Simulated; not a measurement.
# Which axis? Three views of LaN

LaN, hexagonal, space group P6₃mc (No. 186); a = 4.101 Å and c = 5.720 Å. This is the relaxed structure, by LDA.

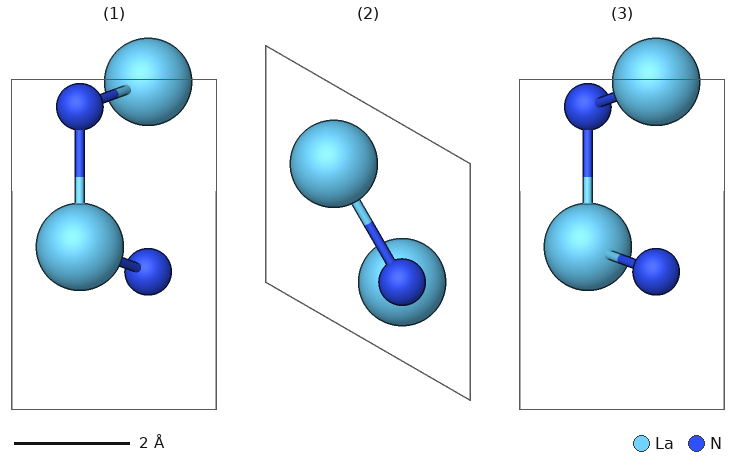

**Which panel looks down c?** Panel (2). Down c the outline of a hexagonal cell is a rhombus with angles of 60° and 120°, 4.10 Å on a side. The other two show rectangles of 3.55 by 5.72 Å, since a and b make an angle of 120° and so one of them is seen foreshortened.

Atoms that lie behind one another merge in such a view: the 4 balls drawn show at 4 places down a, 4 places down b and 2 places down c.

LaN normally takes another structure (Fm3̄m).

Cost of the run (cell relaxation, LDA, LaN, 4 atoms, k-mesh 9×9×6, cutoff 420 eV): 4.8 s of wall time on 2 threads of Intel Xeon 6975P-C (Granite Rapids), shared host.
